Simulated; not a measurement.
# The band structure of WS₂, by element

Two layers of WS₂; a = 3.153 Å in the plane. Computed with LDA and spin–orbit coupling (a plane-wave cutoff of 420 eV and 12 × 12 × 1 k-points). The size of the dots shows how much of each state lies on each element, as shares of the weight projected on atoms.

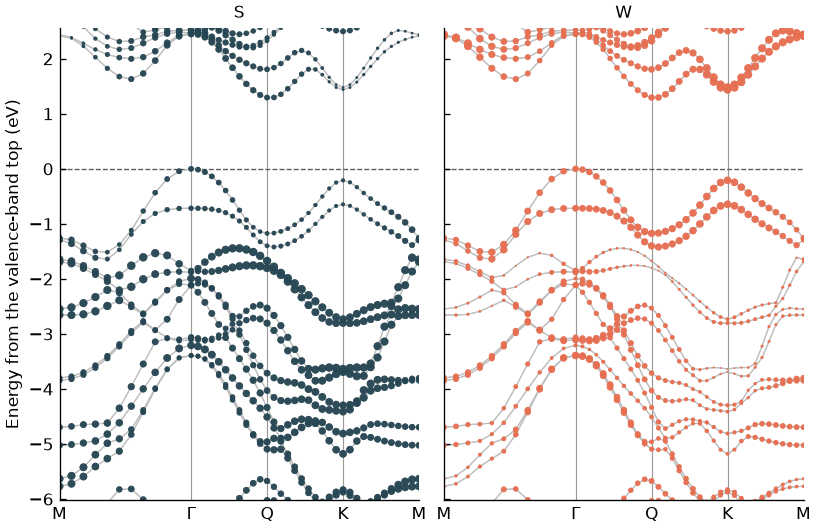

At the valence-band top, at Γ, 56 % of the weight lies on W and 44 % on S. At the conduction-band bottom, at Q, 55 % of the weight lies on W and 45 % on S. Along this path the valence-band top lies at Γ and the conduction-band bottom at Q. That makes an indirect gap of 1.29 eV. Vertical transitions start at 1.65 eV, at K. Gaps from LDA tend to fall short of measured ones, often by a third or more.

The run (SCF and bands, LDA+D3(BJ), spin-orbit, WS2, 6 atoms, k-mesh 12×12×1, cutoff 420 eV) took 62 s on 4 threads of Arm Neoverse V2, shared host.
